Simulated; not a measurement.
# CaMoO₄: electrons along c and perpendicular to it

Powellite (CaMoO₄) (space group I4₁/a, No. 88), a = 5.224 Å and c = 11.428 Å. The plot compares the c axis with directions perpendicular to it, at 300 K. Bands from the unnamed code (r²SCAN, 8 × 8 × 8 k-points) were interpolated to a fine mesh. Transport follows from them with one relaxation time τ for all states and with bands that stay as they are when carriers are added. The run uses the measured cell.

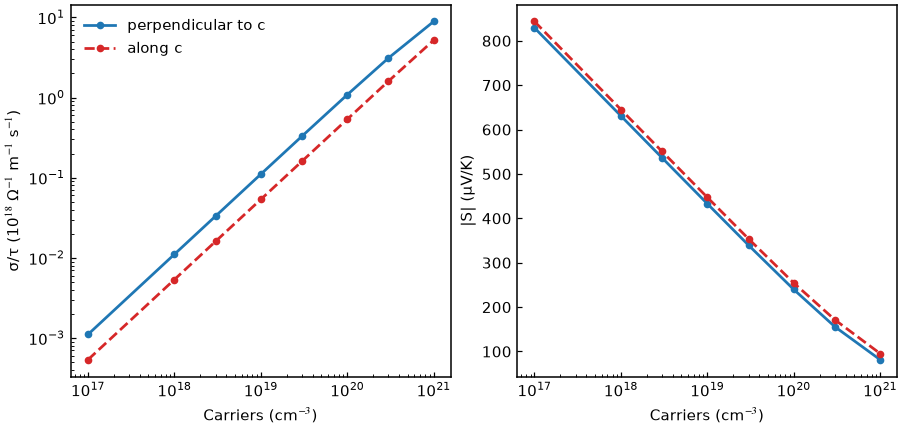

At 10²⁰ electrons per cm³ σ/τ is 2.0 times as large perpendicular to c as along it, while |S| differs by 15 µV/K (240 perpendicular to c, 254 along it). That is typical of a band with unequal masses: the masses set the conductivity in each direction, while the Seebeck coefficient depends mainly on where the Fermi level lies. The ratio is that of σ/τ; a relaxation time that depends on direction would change it. Spin–orbit coupling is left out.

Unless a measurement is named, the values are calculated.

Measured cost of this study's runs, whether or not they are used above (unnamed code, r2SCAN, CaMoO4, 12 atoms, k-mesh 6×6×6, cutoff 500 eV), all on 4 threads of AMD EPYC (Zen 3), shared host:

| run | dense mesh | wall time |
| --- | --- | --- |
| SCF | – | 32 s |
| SCF, dense-mesh levels and bands, from a saved state | 8×8×8 | 66 s |
| SCF and states at listed k-points, from a saved state | – | 65 s |

Each time is that of one step. Some steps read the files of earlier runs, which need not all be listed here.
